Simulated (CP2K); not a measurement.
# A workflow on C5H11Cl (1-chloropentane)

Wanted: a structure relaxation (PM6), then a short trajectory (PM6) of C5H11Cl (1-chloropentane). 

The calculation is run with CP2K 2026.2.

**Measured values to compare with.**

From CRC Handbook of Chemistry and Physics, for the gas at 298.15 K: heat of formation -41.8 kcal/mol.

The runs below are set against these values where they give the same quantity.

**1. Starting point**

The species is C5H11Cl (17 atoms), meant as a singlet with charge 0. As SMILES, `CCCCCCl`. The coordinates come from a GFN2-xTB relaxation. This is one conformer, not always the lowest. The run starts from this shape.

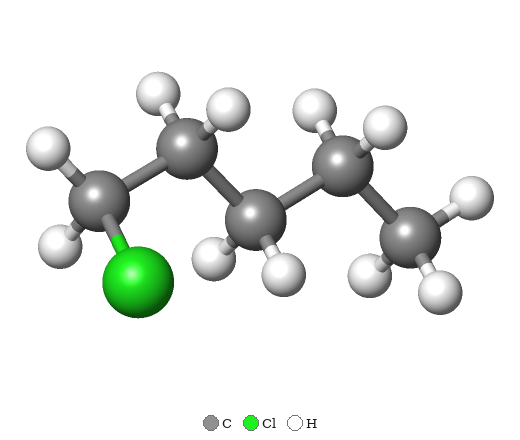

Viewed from a chosen angle; carbon grey, chlorine green, hydrogen white.

**2. A structure relaxation at PM6 (run 1)**

molecule.xyz

```xyz
17

C     -1.545410    -1.633230    -1.200500
C     -0.884480    -1.081490     0.056300
C      0.058110     0.075270    -0.265420
C      0.735700     0.625600     0.987340
C      1.693050     1.763880     0.678780
Cl     0.816540     3.193550     0.061430
H     -2.126310    -0.859120    -1.696740
H     -2.210830    -2.456850    -0.953190
H     -0.794710    -1.997160    -1.898530
H     -0.324040    -1.878110     0.551510
H     -1.654690    -0.738030     0.750420
H     -0.504450     0.875590    -0.749370
H      0.822770    -0.266400    -0.967330
H      1.308820    -0.169050     1.472850
H     -0.022380     0.971380     1.692920
H      2.223300     2.092030     1.572780
H      2.409030     1.482150    -0.093250
```

molecule.inp

```
&GLOBAL
  PROJECT_NAME molecule
  RUN_TYPE GEO_OPT
  PRINT_LEVEL LOW
&END
&FORCE_EVAL
  METHOD QS
  &DFT
    CHARGE 0
    MULTIPLICITY 1
    &QS
      METHOD PM6
      EPS_DEFAULT 1.0E-10
      &SE
        &COULOMB
          CUTOFF [angstrom] 50
          RC_RANGE [angstrom] 0
        &END
        &EXCHANGE
          CUTOFF [angstrom] 50
          RC_RANGE [angstrom] 0
        &END
      &END
    &END
    &POISSON
      PERIODIC NONE
      POISSON_SOLVER ANALYTIC
    &END
    &SCF
      SCF_GUESS ATOMIC
      EPS_SCF 1.0E-06
      MAX_SCF 100
      ADDED_MOS 2
      &DIAGONALIZATION
        ALGORITHM STANDARD
      &END
      &MIXING
        METHOD DIRECT_P_MIXING
        ALPHA 0.4
      &END
    &END
    &PRINT
      &MOMENTS
        PERIODIC F
        REFERENCE COM
        MAX_MOMENT 1
      &END
      &MULLIKEN OFF
      &END
      &HIRSHFELD OFF
      &END
    &END
  &END
  &SUBSYS
    &CELL
      ABC [angstrom] 14.6 15.7 13.6
      PERIODIC NONE
    &END
    &TOPOLOGY
      COORD_FILE_NAME molecule.xyz
      COORD_FILE_FORMAT XYZ
      &CENTER_COORDINATES
      &END
    &END
  &END
&END
&MOTION
  &GEO_OPT
    OPTIMIZER BFGS
    MAX_ITER 100
    MAX_FORCE 4.5E-04
    RMS_FORCE 3.0E-04
  &END
  &PRINT
    &TRAJECTORY
      &EACH
        GEO_OPT 1
      &END
    &END
    &FORCES ON
      &EACH
        GEO_OPT 1
      &END
    &END
    &RESTART OFF
    &END
    &RESTART_HISTORY OFF
    &END
  &END
&END
```

The run is started by

```sh
OMP_NUM_THREADS=1 cp2k.psmp -i molecule.inp -o molecule.out
```

The program printed:

```text
CP2K| version string:                                       CP2K version 2026.2
[...]
 GLOBAL| Method name                                                        CP2K
[...]
 GLOBAL| Run type                                                        GEO_OPT
[...]
                             - Atoms:                                         17
[...]
                             - Spherical basis functions:                     40
[...]
 Number of electrons:                                                         38
[...]
     1 P_Mix/Diag. 0.40E+00    0.0     0.66500397       -27.2523525876 -2.73E+01
[...]
  *** SCF run converged in    17 steps ***
[...]
 ENERGY| Total FORCE_EVAL ( QS ) energy [hartree]            -37.389212927447318
[...]
 OPT| Step number                                                              0
[...]
 OPT| Total energy [hartree]                                      -37.3892129274
[...]
 OPT| Step number                                                             12
[...]
 OPT| Total energy [hartree]                                      -37.3912436015
[...]
 OPT| Step number                                                             13
[...]
 OPT| Total energy [hartree]                                      -37.3912443074
[...]
 ***                    GEOMETRY OPTIMIZATION COMPLETED                      ***
[...]
     7 DIIS/Diag.  0.19E-06    0.0     0.00000041       -37.3912443074 -2.74E-11
  *** SCF run converged in     7 steps ***
  Core-core repulsion energy [eV]:                           3347.65141830386028
  Core Hamiltonian energy [eV]:                             -1606.45180484079310
  Two-electron integral energy [eV]:                        -5517.33423036978093
  Electronic energy [eV]:                                   -4365.11892002568311
  Total energy [eV]:                                        -1017.46750172182294
  Atomic reference energy [eV]:                              1015.79631539478657
  Heat of formation [kcal/mol]:                               -38.53847528403591
[...]
 SE_DIPOLE| Moment [Debye]         -0.77071580       1.94996425      -0.61942756
 SE_DIPOLE| Derivative [a.u.]       0.00000000       0.00000000       0.00000000
 ENERGY| Total FORCE_EVAL ( QS ) energy [hartree]            -37.391244307359067
[...]
```

Run time: 0.97 s. Hardware: 1 thread of Arm Neoverse N1, shared host; peak memory 0.14 GiB.

Steps, from the record of the run:

```tsv
step	energy from the first frame kept (eV)	largest force (eV/Å)
1	0.0000	0.3217
2	-0.0084	0.1499
3	-0.0097	0.0586
4	-0.0101	0.0241
5	-0.0102	0.0189
6	-0.0104	0.0159
7	-0.0104	0.0149
8	-0.0105	0.0150
9	-0.0106	0.0302
10	-0.0108	0.0331
11	-0.0108	0.0200
12	-0.0109	0.0053
13	-0.0109	0.0070
14	-0.0109	0.0070
```

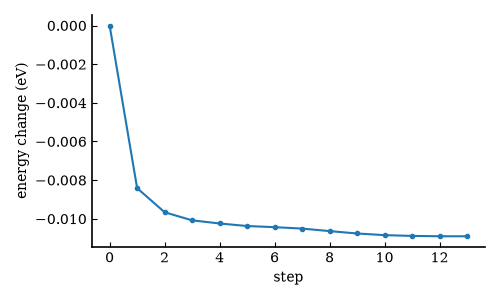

Energy along the run.

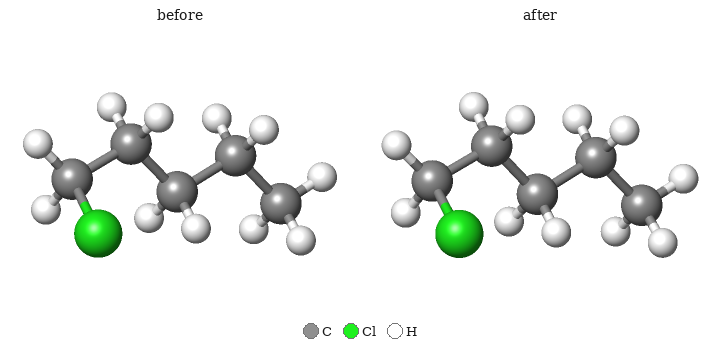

Before and after, at one scale.

After the run. Bond lengths: C1–C2 1.527 Å, C2–C3 1.535 Å, C3–C4 1.534 Å, C4–C5 1.520 Å, C5–Cl6 1.799 Å, C1–H7 1.096 Å, C1–H8 1.096 Å, C1–H9 1.096 Å, C2–H10 1.108 Å, C2–H11 1.108 Å, C3–H12 1.109 Å, C3–H13 1.107 Å, C4–H14 1.110 Å, C4–H15 1.110 Å, C5–H16 1.106 Å, C5–H17 1.106 Å. Some angles: C1–C2–C3 111.7°, C2–C3–C4 111.4°, C3–C4–C5 112.3°, C4–C5–Cl6 109.8°, C1–C2–H10 109.7°, C1–C2–H11 109.6°, C3–C2–H10 110.0°, C3–C2–H11 109.8°, C2–C1–H7 111.6°, C2–C1–H8 111.1°.

**3. A short trajectory at PM6 (NVT dynamics, thermostat CSVR) (run 2)**

molecule.xyz

```xyz
17

C      5.653235     5.841558     5.704243
C      6.324008     6.398375     6.957606
C      7.267463     7.562666     6.626422
C      7.933881     8.119309     7.891117
C      8.906189     9.246683     7.582926
Cl     8.001098    10.689452     7.003468
H      5.058829     6.606391     5.190695
H      4.978187     5.014408     5.951553
H      6.388167     5.461593     4.985669
H      6.883538     5.591978     7.470697
H      5.549673     6.735144     7.675163
H      6.704587     8.369257     6.113537
H      8.037378     7.231122     5.903892
H      8.476638     7.309001     8.421435
H      7.155570     8.471944     8.600011
H      9.469944     9.562154     8.480237
H      9.626936     8.977022     6.789021
```

run.inp

```
&GLOBAL
  PROJECT_NAME run
  RUN_TYPE MD
  PRINT_LEVEL LOW
  SEED 4029
&END GLOBAL

&FORCE_EVAL
  METHOD QS
  &DFT
    CHARGE 0
    MULTIPLICITY 1
    &QS
      METHOD PM6
      EPS_DEFAULT 1.0E-10
      &SE
        &COULOMB
          CUTOFF [angstrom] 50
          RC_RANGE [angstrom] 0
        &END COULOMB
        &EXCHANGE
          CUTOFF [angstrom] 50
          RC_RANGE [angstrom] 0
        &END EXCHANGE
      &END SE
    &END QS
    &POISSON
      PERIODIC NONE
      POISSON_SOLVER ANALYTIC
    &END POISSON
    &SCF
      SCF_GUESS ATOMIC
      EPS_SCF 1.0E-06
      MAX_SCF 100
      ADDED_MOS 2
      &DIAGONALIZATION
        ALGORITHM STANDARD
      &END DIAGONALIZATION
      &MIXING
        METHOD DIRECT_P_MIXING
        ALPHA 0.4
      &END MIXING
    &END SCF
    &PRINT
      &MOMENTS
        PERIODIC F
        REFERENCE COM
        MAX_MOMENT 1
      &END MOMENTS
      &MULLIKEN OFF
      &END MULLIKEN
      &HIRSHFELD OFF
      &END HIRSHFELD
    &END PRINT
  &END DFT
  &SUBSYS
    &CELL
      ABC [angstrom] 14.6 15.7 13.6
      PERIODIC NONE
    &END CELL
    &TOPOLOGY
      COORD_FILE_NAME molecule.xyz
      COORD_FILE_FORMAT XYZ
      &CENTER_COORDINATES
      &END CENTER_COORDINATES
    &END TOPOLOGY
  &END SUBSYS
&END FORCE_EVAL

&MOTION
  &MD
    ENSEMBLE NVT
    STEPS 50
    TIMESTEP 1
    TEMPERATURE 100
    &THERMOSTAT
      TYPE CSVR
      REGION GLOBAL
      &CSVR
        TIMECON [fs] 50
      &END CSVR
    &END THERMOSTAT
  &END MD
  &PRINT
    &TRAJECTORY
      &EACH
        MD 1
      &END EACH
    &END TRAJECTORY
    &FORCES ON
      &EACH
        MD 1
      &END EACH
    &END FORCES
    &RESTART OFF
    &END RESTART
    &RESTART_HISTORY OFF
    &END RESTART_HISTORY
  &END PRINT
&END MOTION
```

The run is started by

```sh
OMP_NUM_THREADS=1 cp2k.psmp -i run.inp > run.out 2>&1
```

The program printed:

```text
CP2K| version string:                                       CP2K version 2026.2
[...]
 GLOBAL| Method name                                                        CP2K
[...]
 GLOBAL| Run type                                                             MD
[...]
                             - Atoms:                                         17
[...]
                             - Spherical basis functions:                     40
[...]
 Number of electrons:                                                         38
[...]
     1 P_Mix/Diag. 0.40E+00    0.0     0.66206461       -27.3504622768 -2.74E+01
[...]
  *** SCF run converged in    17 steps ***
[...]
 ENERGY| Total FORCE_EVAL ( QS ) energy [hartree]            -37.391244307335562
[...]
 MD| Step number                                                               1
[...]
    10 DIIS/Diag.  0.68E-07    0.0     0.00000018       -37.3873270864 -1.92E-12
  *** SCF run converged in    10 steps ***
  Core-core repulsion energy [eV]:                           3357.16709385853528
  Core Hamiltonian energy [eV]:                             -1606.68231534401821
  Two-electron integral energy [eV]:                        -5535.69137446548029
  Electronic energy [eV]:                                   -4374.52800257675881
  Total energy [eV]:                                        -1017.36090871822307
  Atomic reference energy [eV]:                              1015.79631539478657
  Heat of formation [kcal/mol]:                               -36.08038203122085
[...]
 SE_DIPOLE| Moment [Debye]         -0.54012884       1.89583556      -0.98933713
 SE_DIPOLE| Derivative [a.u.]       0.00034466      -0.00026084       0.00008319
 ENERGY| Total FORCE_EVAL ( QS ) energy [hartree]            -37.387327086384374
[...]
 MD| Temperature [K]                              95.830539            69.624028
[...]
```

Run time: 2.5 s. Hardware: 1 thread of Arm Neoverse N1, shared host; peak memory 0.14 GiB.

Steps, from the record of the run:

```tsv
step	potential energy change (eV)	largest force (eV/Å)	temperature (K)
0	0.0000	0.0070	100
3	0.0855	1.1439	62
6	0.0848	0.6951	62
9	0.1282	1.2717	42
12	0.0403	0.6630	92
15	0.1021	1.1745	66
18	0.0995	0.8840	75
21	0.1631	1.2710	44
24	0.0724	0.8211	88
27	0.1009	1.2062	71
30	0.0881	0.6685	76
33	0.1431	1.1357	37
36	0.0774	0.6605	81
39	0.0950	1.1765	73
42	0.0751	0.7175	86
45	0.1484	1.4386	59
48	0.1033	0.7359	82
50	0.1066	0.8108	96
```

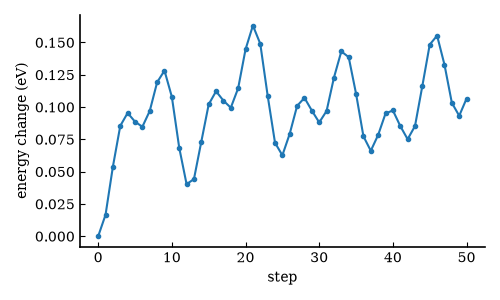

Energy along the run.

**4. Results**

| quantity | value |
| --- | --- |
| run 1, PM6: total energy at the end | -37.39124 Eh |
| run 1, PM6: dipole moment | 2.19 D |
| run 1, PM6: heat of formation | -38.5 kcal/mol |
| run 2, PM6: potential energy of the last frame | -37.38733 Eh |

The optimisation (run 1, PM6) took 13 steps. At PM6: The measured heat of formation at 298 K is -41.8 kcal/mol (CRC Handbook of Chemistry and Physics); the method is off by +3.3 kcal/mol. The run spans only 50 fs, so it is not equilibrated: the temperature averages 73 K over its second half, against 100 K at the start, as kinetic energy flows into the vibrations of a start near a minimum.
